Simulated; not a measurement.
# Al2P (doublet): one geometry, many settings at a displaced geometry (v2)

Aim: run Al2P (doublet) at one geometry under a spread of methods and options, and see what each costs and gives.

Method: the settings change from run to run; program: unnamed code, Gaussian basis.

27 further runs of the same task are left out: 6 for a known fault of the program, 7 that didn't finish, 14 set aside as unsound or not needed. Runs told in other sessions of the task aren't counted.

## (1) The system

The geometry is a PBE0/def2-TZVP stationary point (not a proven minimum) with its atoms shifted at random (size 0.100 Å).

3 atoms, charge 0, spin multiplicity 2.

Atoms are counted from 1 here; the program's logs count them from 0.

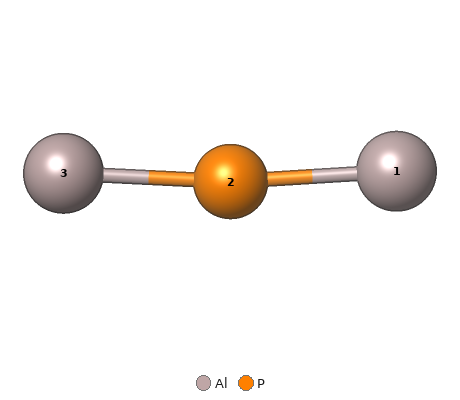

The structure; aluminium light grey, phosphorus orange; atoms are numbered from 1 in the order of the file.

## (2) MRCISD+Q(relaxed)(7,5)/STO-3G

Contents of in.yaml:

```yaml
crystal:
  periodic: [false, false, false]
  atoms:
    - {symbol: Al, position_ang: [0.084376, 0.005225, 2.194698]}
    - {symbol: P, position_ang: [-0.080498, 0.013599, 0.006591]}
    - {symbol: Al, position_ang: [-0.003878, -0.018825, -2.201289]}
basis:
  gaussian: {orbitals: STO-3G}
magnetization: {spin_polarized: false, initial_magnetization: 1}
correlation: {method: fic_mrcisd_q_relaxed, electrons: all, active_space: {window: {electrons: 7, orbitals: 5}}}
```

Launch:

```sh
dft run in.yaml --threads 1 --pin off --events-out ev --progress --plain --max-ram 2393MiB
```

Standard output:

```text
Functional definition: HF
  name "HF"
  cite "Fock, Z. Phys. 61, 126 (1930) doi:10.1007/BF01340294"
  parent pbe
  exchange = exact_x
  correlation = 0
283 factors; integrals over basis functions are off by at most 6.8e-6 eV
mean field evaluation 1: about -22166.1863 eV, gradient 2.4e1 eV
mean field evaluation 2: about -22166.2004 eV, gradient 2.4e1 eV
mean field evaluation 4: about -22169.8110 eV, gradient 5.0e-1 eV
mean field evaluation 8: about -22169.8133 eV, gradient 7.3e-2 eV
mean field evaluation 16: about -22171.5412 eV, gradient 1.9e-6 eV
mean field evaluation 32: about -22171.5466 eV, gradient 5.0e-4 eV
mean field evaluation 64: about -22171.5463 eV, gradient 7.4e-3 eV
mean field -22171.54664426 eV, -814.7893107623 hartree, gradient 8.9e-7 eV, S^2 0.750000; 8 other end points of the search recorded, 0 dependent functions left out
reference -22171.54664426 eV, -814.7893107623 hartree; 21, 20 occupied and 6, 7 virtual orbitals, 283 factors
state -22171.93326074 eV, -814.8035186562 hartree
contracted CI cycle   1: correlation 0.00000000 eV, 0.0000000000 hartree, residual 1.14e1 eV
contracted CI cycle   2: correlation -2.09912895 eV, -0.0771415662 hartree, residual 3.27e0 eV
contracted CI cycle   3: correlation -2.35775522 eV, -0.0866459060 hartree, residual 1.21e0 eV
contracted CI cycle   4: correlation -2.39250864 eV, -0.0879230707 hartree, residual 4.94e-1 eV
contracted CI cycle   5: correlation -2.39756959 eV, -0.0881090575 hartree, residual 1.52e-1 eV
contracted CI cycle   6: correlation -2.39819282 eV, -0.0881319605 hartree, residual 7.19e-2 eV
contracted CI cycle   7: correlation -2.39828766 eV, -0.0881354461 hartree, residual 2.20e-2 eV
contracted CI cycle   8: correlation -2.39830011 eV, -0.0881359033 hartree, residual 1.08e-2 eV
contracted CI cycle   9: correlation -2.39830290 eV, -0.0881360060 hartree, residual 4.45e-3 eV
contracted CI cycle  10: correlation -2.39830341 eV, -0.0881360248 hartree, residual 2.04e-3 eV
state -22171.93326074 eV, -814.8035186562 hartree; corrected -22174.54771286 eV, -814.8995979992 hartree
state -22171.91107293 eV, -814.8027032690 hartree
contracted CI cycle   1: correlation -0.00000000 eV, -0.0000000000 hartree, residual 1.14e1 eV
contracted CI cycle   2: correlation -2.16651809 eV, -0.0796180713 hartree, residual 3.33e0 eV
contracted CI cycle   3: correlation -2.39100371 eV, -0.0878677655 hartree, residual 1.07e0 eV
contracted CI cycle   4: correlation -2.42027139 eV, -0.0889433332 hartree, residual 5.38e-1 eV
contracted CI cycle   5: correlation -2.42620855 eV, -0.0891615198 hartree, residual 1.78e-1 eV
contracted CI cycle   6: correlation -2.42702605 eV, -0.0891915621 hartree, residual 7.64e-2 eV
contracted CI cycle   7: correlation -2.42712633 eV, -0.0891952473 hartree, residual 2.10e-2 eV
contracted CI cycle   8: correlation -2.42713636 eV, -0.0891956159 hartree, residual 7.59e-3 eV
contracted CI cycle   9: correlation -2.42713750 eV, -0.0891956579 hartree, residual 2.76e-3 eV
state -22171.91107293 eV, -814.8027032690 hartree; corrected -22174.55772695 eV, -814.8999660102 hartree
state -22171.91107293 eV, -814.8027032690 hartree; corrected -22174.55772695 eV, -814.8999660102 hartree
state -22171.93301211 eV, -814.8035095192 hartree
contracted CI cycle   1: correlation 0.00000000 eV, 0.0000000000 hartree, residual 1.14e1 eV
contracted CI cycle   2: correlation -2.09995814 eV, -0.0771720382 hartree, residual 3.27e0 eV
contracted CI cycle   3: correlation -2.35838549 eV, -0.0866690681 hartree, residual 1.21e0 eV
contracted CI cycle   4: correlation -2.39306744 eV, -0.0879436065 hartree, residual 4.92e-1 eV
contracted CI cycle   5: correlation -2.39804412 eV, -0.0881264960 hartree, residual 1.50e-1 eV
contracted CI cycle   6: correlation -2.39865322 eV, -0.0881488798 hartree, residual 7.09e-2 eV
contracted CI cycle   7: correlation -2.39874596 eV, -0.0881522881 hartree, residual 2.16e-2 eV
contracted CI cycle   8: correlation -2.39875797 eV, -0.0881527294 hartree, residual 1.05e-2 eV
contracted CI cycle   9: correlation -2.39876068 eV, -0.0881528290 hartree, residual 4.41e-3 eV
contracted CI cycle  10: correlation -2.39876118 eV, -0.0881528475 hartree, residual 2.00e-3 eV
state -22171.93301211 eV, -814.8035095192 hartree; corrected -22174.54798022 eV, -814.8996078246 hartree
state -22171.91107293 eV, -814.8027032690 hartree; corrected -22174.55772695 eV, -814.8999660102 hartree
WARN: 1 active orbitals are nearly empty or full. The corrections depend on them more than the energy does, and are more stable in an active space without them
WARN: the results are in doubt because another end's mean lies 0.022 eV lower, and its corrected mean 0.010 eV higher
Total energy: -22174.55772695 eV, -814.8999660102 hartree
In doubt: another end's mean lies 0.022 eV lower, and its corrected mean 0.010 eV higher
```

It took 5.5 s on 1 thread of Arm Neoverse V1, shared host.

From the report: 22 determinants; active occupations 2.00, 2.00, 1.96, 1.00, 0.04. Mind the lines of doubt at the end of the log.

## (3) BCCD on ROHF/cc-pVDZ

Edit in.yaml of step 2 so:

```diff
@@ -7,4 +7,4 @@
 basis:
-  gaussian: {orbitals: STO-3G}
+  gaussian: {orbitals: cc-pVDZ}
 magnetization: {spin_polarized: false, initial_magnetization: 1}
-correlation: {method: fic_mrcisd_q_relaxed, electrons: all, active_space: {window: {electrons: 7, orbitals: 5}}}
+correlation: {method: bccd, electrons: valence}
```

The command is unchanged.

Standard output:

```text
Functional definition: HF
  name "HF"
  cite "Fock, Z. Phys. 61, 126 (1930) doi:10.1007/BF01340294"
  parent pbe
  exchange = exact_x
  correlation = 0
556 factors; integrals over basis functions are off by at most 7.0e-4 eV
mean field evaluation 1: about -22434.6970 eV, gradient 1.7e1 eV
mean field evaluation 2: about -22434.7698 eV, gradient 1.7e1 eV
mean field evaluation 4: about -22436.2564 eV, gradient 1.2e0 eV
mean field evaluation 8: about -22436.2775 eV, gradient 1.3e-1 eV
mean field evaluation 16: about -22436.3045 eV, gradient 3.2e-1 eV
mean field evaluation 32: about -22436.2563 eV, gradient 1.5e0 eV
mean field evaluation 64: about -22436.2754 eV, gradient 6.5e-5 eV
mean field evaluation 96: about -22436.6272 eV, gradient 8.6e-7 eV
mean field evaluation 128: about -22436.0166 eV, gradient 5.4e0 eV
mean field evaluation 160: about -22436.5949 eV, gradient 9.7e-1 eV
mean field evaluation 192: about -22435.1018 eV, gradient 1.3e1 eV
mean field evaluation 224: about -22436.6272 eV, gradient 1.7e-4 eV
mean field evaluation 256: about -22436.6249 eV, gradient 6.5e-4 eV
mean field evaluation 288: about -22436.2792 eV, gradient 1.3e-1 eV
mean field evaluation 320: about -22436.6249 eV, gradient 2.8e-2 eV
mean field evaluation 352: about -22432.9379 eV, gradient 5.3e-3 eV
mean field evaluation 384: about -22431.8336 eV, gradient 1.4e1 eV
mean field evaluation 416: about -22434.5732 eV, gradient 2.8e0 eV
mean field evaluation 448: about -22432.9479 eV, gradient 5.3e-1 eV
mean field evaluation 480: about -22431.8392 eV, gradient 2.5e-2 eV
mean field evaluation 512: about -22436.2754 eV, gradient 3.6e-6 eV
mean field evaluation 544: about -22436.6249 eV, gradient 6.6e-3 eV
mean field evaluation 576: about -22431.8393 eV, gradient 1.1e-2 eV
mean field evaluation 608: about -22431.8106 eV, gradient 1.5e-3 eV
mean field evaluation 640: about -22436.2782 eV, gradient 2.8e-1 eV
mean field evaluation 672: about -22436.6272 eV, gradient 1.7e-3 eV
mean field evaluation 704: about -22432.3237 eV, gradient 1.2e1 eV
mean field -22436.62716371 eV, -824.5308401743 hartree, gradient 2.2e-6 eV, S^2 0.750000; 16 other end points of the search recorded, 0 dependent functions left out
mean field evaluation 736: about -22434.7461 eV, gradient 1.3e1 eV
mean field evaluation 768: about -22436.7775 eV, gradient 3.7e-1 eV
mean field evaluation 800: about -22436.7808 eV, gradient 4.4e-2 eV
mean field evaluation 832: about -22436.7809 eV, gradient 5.0e-2 eV
mean field evaluation 864: about -22436.7438 eV, gradient 1.2e-1 eV
mean field evaluation 896: about -22436.6159 eV, gradient 1.1e0 eV
mean field evaluation 928: about -22436.6015 eV, gradient 7.4e-1 eV
mean field evaluation 960: about -22436.7810 eV, gradient 1.2e-3 eV
mean field evaluation 992: about -22436.7810 eV, gradient 8.8e-4 eV
determinant -22436.62716371 eV, -824.5308401743 hartree, with singles and doubles -22442.78506194 eV, -824.7571387603 hartree
determinant -22436.62489780 eV, -824.5307569034 hartree, with singles and doubles -22442.78556775 eV, -824.7571573483 hartree
determinant -22436.33478364 eV, -824.5200954049 hartree, with singles and doubles -22442.95684130 eV, -824.7634515351 hartree
determinant -22436.29837117 eV, -824.5187572713 hartree, with singles and doubles -22442.95612450 eV, -824.7634251934 hartree
determinant -22436.27536976 eV, -824.5179119851 hartree, with singles and doubles -22443.00094829 eV, -824.7650724374 hartree
determinant -22436.62716371 eV, -824.5308401743 hartree, with singles and doubles -22442.78483085 eV, -824.7571302678 hartree
determinant -22436.62489780 eV, -824.5307569034 hartree, with singles and doubles -22442.78587979 eV, -824.7571688157 hartree
determinant -22436.33478364 eV, -824.5200954049 hartree, with singles and doubles -22442.97776442 eV, -824.7642204457 hartree
determinant -22436.29837117 eV, -824.5187572713 hartree, with singles and doubles -22442.97699723 eV, -824.7641922522 hartree
determinant -22436.27536976 eV, -824.5179119851 hartree, with singles and doubles -22443.00120785 eV, -824.7650819761 hartree
mean field evaluation 1024: about -22436.1776 eV, gradient 7.4e-1 eV
15 core orbitals not correlated: weight in the atoms' cores, before any rotation towards them, 1.000 or more for the frozen orbitals, at most 0.000 for the correlated occupied ones
reference -22436.27536976 eV, -824.5179119851 hartree; 6, 5 occupied and 33, 34 virtual orbitals, 556 factors
second order -6.01910125 eV of doubles, -0.10835089 eV of singles
cycle   1  -6.69499956 eV  change    3.1e-2 eV  update   2.0e-2
cycle   2  -6.70678318 eV  change   -1.2e-2 eV  update   6.9e-3
cycle   3  -6.70499029 eV  change    1.8e-3 eV  update   3.5e-3
cycle   4  -6.70223467 eV  change    2.8e-3 eV  update   2.3e-3
cycle   5  -6.70181061 eV  change    4.2e-4 eV  update   1.5e-3
cycle   6  -6.70253474 eV  change   -7.2e-4 eV  update   1.2e-3
cycle   7  -6.70227126 eV  change    2.6e-4 eV  update   7.8e-4
cycle   8  -6.70240235 eV  change   -1.3e-4 eV  update   4.9e-4
cycle   9  -6.70226569 eV  change    1.4e-4 eV  update   3.3e-4
cycle  10  -6.70226636 eV  change   -6.7e-7 eV  update   2.6e-4
cycle  11  -6.70228261 eV  change   -1.6e-5 eV  update   2.2e-4
cycle  12  -6.70226022 eV  change    2.2e-5 eV  update   1.8e-4
cycle  13  -6.70227174 eV  change   -1.2e-5 eV  update   1.5e-4
cycle  14  -6.70223943 eV  change    3.2e-5 eV  update   1.0e-4
cycle  15  -6.70226145 eV  change   -2.2e-5 eV  update   5.3e-5
cycle  16  -6.70226484 eV  change   -3.4e-6 eV  update   2.4e-5
cycle  17  -6.70226859 eV  change   -3.7e-6 eV  update   1.1e-5
Total energy: -22442.97763835 eV, -824.7642158126 hartree
```

Wall time 22 s (1 thread of Arm Neoverse V1, shared host).

From the report: correlation -6.7023 eV; largest double amplitude 0.07.

## (4) BCCD(T) on ROHF/cc-pVDZ

Edit in.yaml of step 3 so:

```diff
@@ -9,2 +9,3 @@
 magnetization: {spin_polarized: false, initial_magnetization: 1}
-correlation: {method: bccd, electrons: valence}
+correlation: {method: bccd_t, electrons: outside_noble_gas, diis_vectors: 12}
+output: {forces: true}
```

The command is unchanged.

Standard output:

```text
Functional definition: HF
  name "HF"
  cite "Fock, Z. Phys. 61, 126 (1930) doi:10.1007/BF01340294"
  parent pbe
  exchange = exact_x
  correlation = 0
556 factors; integrals over basis functions are off by at most 7.0e-4 eV
mean field evaluation 1: about -22434.6970 eV, gradient 1.7e1 eV
mean field evaluation 2: about -22434.7698 eV, gradient 1.7e1 eV
mean field evaluation 4: about -22436.2564 eV, gradient 1.2e0 eV
mean field evaluation 8: about -22436.2775 eV, gradient 1.3e-1 eV
mean field evaluation 16: about -22436.3045 eV, gradient 3.2e-1 eV
mean field evaluation 32: about -22436.2563 eV, gradient 1.5e0 eV
mean field evaluation 64: about -22436.2754 eV, gradient 6.5e-5 eV
mean field evaluation 96: about -22436.6272 eV, gradient 8.6e-7 eV
mean field evaluation 128: about -22436.0166 eV, gradient 5.4e0 eV
mean field evaluation 160: about -22436.5949 eV, gradient 9.7e-1 eV
mean field evaluation 192: about -22435.1018 eV, gradient 1.3e1 eV
mean field evaluation 224: about -22436.6272 eV, gradient 1.7e-4 eV
mean field evaluation 256: about -22436.6249 eV, gradient 6.5e-4 eV
mean field evaluation 288: about -22436.2792 eV, gradient 1.3e-1 eV
mean field evaluation 320: about -22436.6249 eV, gradient 2.8e-2 eV
mean field evaluation 352: about -22432.9379 eV, gradient 5.3e-3 eV
mean field evaluation 384: about -22431.8336 eV, gradient 1.4e1 eV
mean field evaluation 416: about -22434.5732 eV, gradient 2.8e0 eV
mean field evaluation 448: about -22432.9479 eV, gradient 5.3e-1 eV
mean field evaluation 480: about -22431.8392 eV, gradient 2.5e-2 eV
mean field evaluation 512: about -22436.2754 eV, gradient 3.6e-6 eV
mean field evaluation 544: about -22436.6249 eV, gradient 6.6e-3 eV
mean field evaluation 576: about -22431.8393 eV, gradient 1.1e-2 eV
mean field evaluation 608: about -22431.8106 eV, gradient 1.5e-3 eV
mean field evaluation 640: about -22436.2782 eV, gradient 2.8e-1 eV
mean field evaluation 672: about -22436.6272 eV, gradient 1.7e-3 eV
mean field evaluation 704: about -22432.3237 eV, gradient 1.2e1 eV
mean field -22436.62716371 eV, -824.5308401743 hartree, gradient 2.2e-6 eV, S^2 0.750000; 16 other end points of the search recorded, 0 dependent functions left out
mean field evaluation 736: about -22434.7461 eV, gradient 1.3e1 eV
mean field evaluation 768: about -22436.7775 eV, gradient 3.7e-1 eV
mean field evaluation 800: about -22436.7808 eV, gradient 4.4e-2 eV
mean field evaluation 832: about -22436.7809 eV, gradient 5.0e-2 eV
mean field evaluation 864: about -22436.7438 eV, gradient 1.2e-1 eV
mean field evaluation 896: about -22436.6159 eV, gradient 1.1e0 eV
mean field evaluation 928: about -22436.6015 eV, gradient 7.4e-1 eV
mean field evaluation 960: about -22436.7810 eV, gradient 1.2e-3 eV
mean field evaluation 992: about -22436.7810 eV, gradient 8.8e-4 eV
determinant -22436.62716371 eV, -824.5308401743 hartree, with singles and doubles -22442.78506194 eV, -824.7571387603 hartree
determinant -22436.62489780 eV, -824.5307569034 hartree, with singles and doubles -22442.78556775 eV, -824.7571573483 hartree
determinant -22436.33478364 eV, -824.5200954049 hartree, with singles and doubles -22442.95684130 eV, -824.7634515351 hartree
determinant -22436.29837117 eV, -824.5187572713 hartree, with singles and doubles -22442.95612450 eV, -824.7634251934 hartree
determinant -22436.27536976 eV, -824.5179119851 hartree, with singles and doubles -22443.00094829 eV, -824.7650724374 hartree
determinant -22436.62716371 eV, -824.5308401743 hartree, with singles and doubles -22442.78483085 eV, -824.7571302678 hartree
determinant -22436.62489780 eV, -824.5307569034 hartree, with singles and doubles -22442.78587979 eV, -824.7571688157 hartree
determinant -22436.33478364 eV, -824.5200954049 hartree, with singles and doubles -22442.97776442 eV, -824.7642204457 hartree
determinant -22436.29837117 eV, -824.5187572713 hartree, with singles and doubles -22442.97699723 eV, -824.7641922522 hartree
determinant -22436.27536976 eV, -824.5179119851 hartree, with singles and doubles -22443.00120785 eV, -824.7650819761 hartree
mean field evaluation 1024: about -22436.0135 eV, gradient 4.1e0 eV
15 core orbitals not correlated: weight in the atoms' cores, before any rotation towards them, 1.000 or more for the frozen orbitals, at most 0.000 for the correlated occupied ones
reference -22436.27536976 eV, -824.5179119851 hartree; 6, 5 occupied and 33, 34 virtual orbitals, 556 factors
second order -6.01910125 eV of doubles, -0.10835089 eV of singles
cycle   1  -6.69499957 eV  change    3.1e-2 eV  update   2.0e-2
cycle   2  -6.70678318 eV  change   -1.2e-2 eV  update   6.9e-3
cycle   3  -6.70499026 eV  change    1.8e-3 eV  update   3.5e-3
cycle   4  -6.70223464 eV  change    2.8e-3 eV  update   2.3e-3
cycle   5  -6.70181054 eV  change    4.2e-4 eV  update   1.5e-3
cycle   6  -6.70253474 eV  change   -7.2e-4 eV  update   1.2e-3
cycle   7  -6.70227128 eV  change    2.6e-4 eV  update   7.8e-4
cycle   8  -6.70240231 eV  change   -1.3e-4 eV  update   4.9e-4
cycle   9  -6.70226565 eV  change    1.4e-4 eV  update   3.3e-4
cycle  10  -6.70228661 eV  change   -2.1e-5 eV  update   2.6e-4
cycle  11  -6.70226271 eV  change    2.4e-5 eV  update   2.2e-4
cycle  12  -6.70226398 eV  change   -1.3e-6 eV  update   1.8e-4
cycle  13  -6.70225438 eV  change    9.6e-6 eV  update   1.4e-4
cycle  14  -6.70226253 eV  change   -8.1e-6 eV  update   8.2e-5
cycle  15  -6.70227658 eV  change   -1.4e-5 eV  update   3.6e-5
cycle  16  -6.70226510 eV  change    1.1e-5 eV  update   1.4e-5
cycle  17  -6.70226703 eV  change   -1.9e-6 eV  update   7.6e-6
cycle  18  -6.70226493 eV  change    2.1e-6 eV  update   4.3e-6
cycle  19  -6.70226520 eV  change   -2.6e-7 eV  update   2.3e-6
cycle  20  -6.70226552 eV  change   -3.2e-7 eV  update   1.2e-6
perturbative correction -0.50213978 eV, -0.0184532966 hartree
the calculation of the forces begins
Total energy: -22443.47977506 eV, -824.7826689965 hartree
Atom 0 at     0.084376     0.005225     2.194698 Å, force     0.062845    -0.005167     0.610875 eV/Å
Atom 1 at    -0.080498     0.013599     0.006591 Å, force    -0.095940     0.014922    -0.137465 eV/Å
Atom 2 at    -0.003878    -0.018825    -2.201289 Å, force     0.033094    -0.009756    -0.473411 eV/Å
Dipole moment:     0.049837    -0.008391    -0.000865 e Å
```

Wall time 28 s (1 thread of Arm Neoverse V1, shared host).

From the report: correlation -7.2044 eV; largest double amplitude 0.07.

(Part 1 of 2 ends here.)
